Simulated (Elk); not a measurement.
**GaGe: 7 runs along one coordinate**

System: GaGe (2 atoms in the cell).
Method: Kohn-Sham DFT of a periodic cell, PBEsol, APW+lo converged, no spin polarisation (Elk 11.2.3 (patched build)).

The 7 runs differ only in the geometry, by an even scaling of the cell at fixed fractional positions. The structure derives from a Materials Project entry.

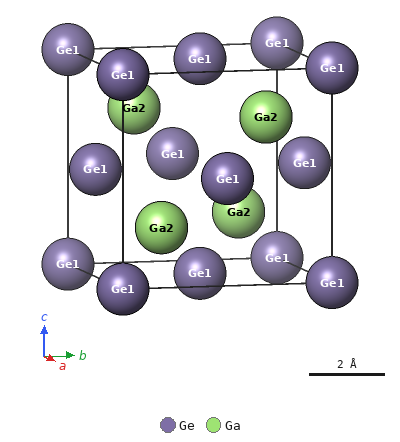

Figure 1. The structure of run 4 (spheres-only view of the cell 4 times as large as that of the calculation, set on its symmetry axes, seen slightly off an axis; atoms are numbered from 1 in the order of the input). An atom can appear more than once, as a periodic image.

**Input of run 4**
```
tasks
  0

xctype
  22

rgkmax
  10.0

gmaxvr
  20.0

lmaxapw
  10

lmaxo
  8

nrmtscf
  1.5

nxlo
  2

lorbcnd
  .true.

nempty
  8

epspot
  1e-06

epsengy
  1e-05

maxscl
  120

stype
  3

swidth
  0.001837466

tforce
  .true.

sppath
  './'

avec
  0.00000000000 5.47613151189 5.47613151189
  5.47613151189 0.00000000000 5.47613151189
  5.47613151189 5.47613151189 0.00000000000

atoms
  2
  'Ge.in'
  1
  0.0000000000 0.0000000000 0.0000000000   0.000 0.000 0.000
  'Ga.in'
  1
  0.2500000000 0.2500000000 0.2500000000   0.000 0.000 0.000

ngridk
  8 8 8
```

Command:
```bash
OMP_NUM_THREADS=2 elk
```

Run 2 differs from it as follows:
```diff
-  0.00000000000 5.47613151189 5.47613151189
-  5.47613151189 0.00000000000 5.47613151189
-  5.47613151189 5.47613151189 0.00000000000
+  0.00000000000 5.40212066204 5.40212066204
+  5.40212066204 0.00000000000 5.40212066204
+  5.40212066204 5.40212066204 0.00000000000
```

**Results, with one run withheld**

```csv
run,volume per atom (Å³),"free energy per atom, from the lowest run given (meV)"
1,22.875,0.00
2,23.361,?
3,23.848,1.99
4,24.335,7.80
5,24.821,16.34
6,25.308,27.31
7,25.795,40.37
```

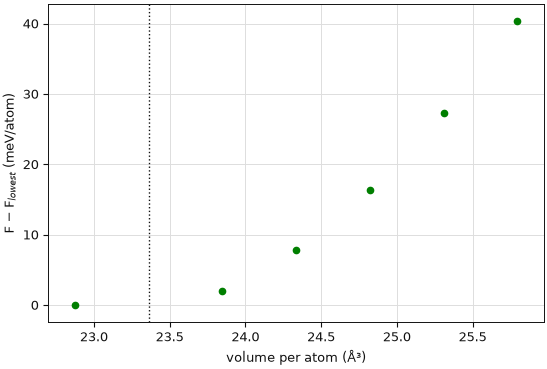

Figure 2. Free energy per atom of the runs given; the dotted line marks run 2.

Fit the runs given and predict run 2.

A cubic polynomial in V^(−2/3) (the Birch–Murnaghan form), fitted to the 6 runs given, misses them by at most 0.01 meV per atom. With x = V^(−2/3) − 0.11866 Å⁻², it reads F = 9.8389 − 5056.5 x + 5.8431e+05 x² + 2.379e+06 x³ (meV per atom). At run 2 it gives −0.76 meV per atom, and the run itself gives −0.70. The fit has its minimum at 23.216 Å³ per atom, where V d²F/dV² gives 56.9 GPa: the bulk modulus at this level, since symmetry fixes the shape and the positions.

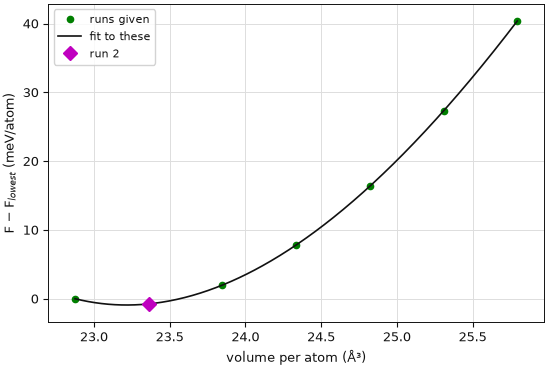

Figure 3. The fit and the withheld run.

**End of the output (run 2)**
```
[...]
 interstitial                :    3.561321183
 muffin-tins (core leakage)
  species : 1 (Ge)
   atom 1                    :    30.10255557     (  0.9341354321E-03)
  species : 2 (Ga)
   atom 1                    :    29.33612324     (  0.1946612912E-02)
 total in muffin-tins        :    59.43867882
 total calculated charge     :    62.99715228
 total charge                :    63.00000000
 error                       :   0.2847717942E-02

┌──────────────────────────────┐
│ Self-consistent loop stopped │
└──────────────────────────────┘

Warning : core states of species 1 leak from the muffin-tin :   0.9341354321E-03

Warning : core states of species 2 leak from the muffin-tin :   0.1946612912E-02

Wrote STATE.OUT

Warning : forces can be off the total's slope at a low rgkmax or by a GGA

Forces :
 species :    1 (Ge)
  atom :    1
   Hellmann-Feynman          :    -0.00000000    0.00000000    0.00000000
   IBS                       :     0.00000000   -0.00000000   -0.00000000
   total force               :    -0.00000000    0.00000000    0.00000000
   total magnitude           :     0.00000000
 species :    2 (Ga)
  atom :    1
   Hellmann-Feynman          :    -0.00000000    0.00000000    0.00000000
   IBS                       :     0.00000000   -0.00000000   -0.00000000
   total force               :     0.00000000   -0.00000000   -0.00000000
   total magnitude           :     0.00000000
```

Warnings of the run: core states of species 1 leak from the muffin-tin; core states of species 2 leak from the muffin-tin; forces can be off the total's slope: 2 to 8 per cent in diamond at rgkmax 7 and under, 4e-4 Ha/bohr in iron by PBE: check them with a larger rgkmax.

Timing: 7 timed runs behind this (PBEsol equation of state; inputs of 2 atoms) took 2.5 to 3.1 min of wall time each (median 2.8 min), on 2 threads of Arm Neoverse V1. The hosts were shared with other jobs, which can slow a run.
